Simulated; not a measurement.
# Neighbours in Th, shell by shell

Fm-3m (Th), cubic, space group Fm3̄m (No. 225), a = 5.059 Å. Cell and atoms were relaxed with r²SCAN.

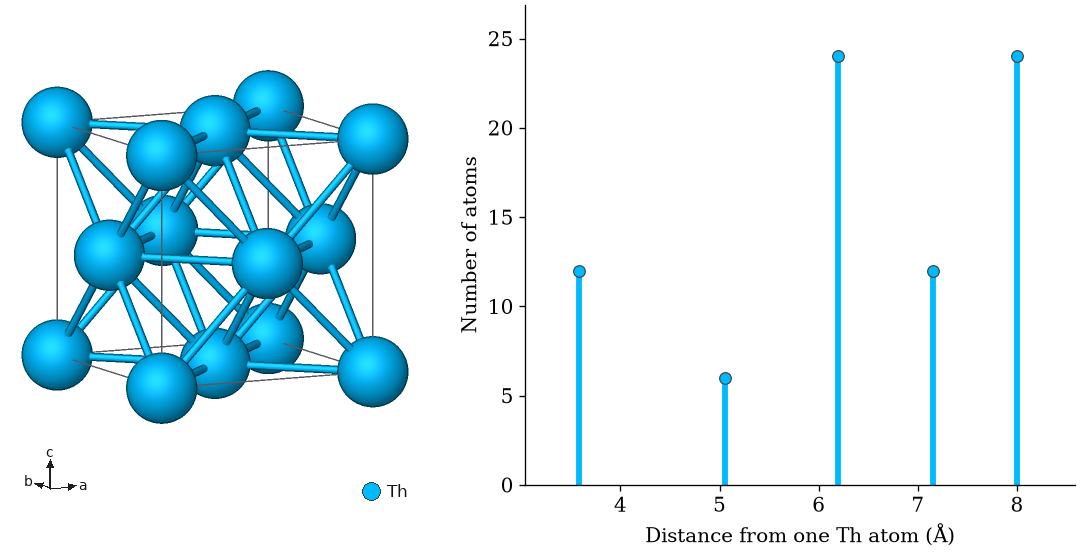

Counting outward from one Th, the atoms come in shells: 12 Th at 3.58 Å, 6 Th at 5.06 Å, 24 Th at 6.20 Å and 12 Th at 7.15 Å. Twelve nearest neighbours, six at √2 and 24 at √3 times their distance mark a face-centred cubic lattice. These are the distances at which a pair distribution function of the crystal peaks.

| distance (Å) | element | atoms |
| --- | --- | --- |
| 3.577 | Th | 12 |
| 5.059 | Th | 6 |
| 6.196 | Th | 24 |
| 7.155 | Th | 12 |
| 7.999 | Th | 24 |

Cost of the run (cell relaxation, r2SCAN, Th, 1 atom, k-mesh 13×13×13, cutoff 500 eV): 32 s of wall time on 2 threads of Arm Neoverse V2, overloaded host.
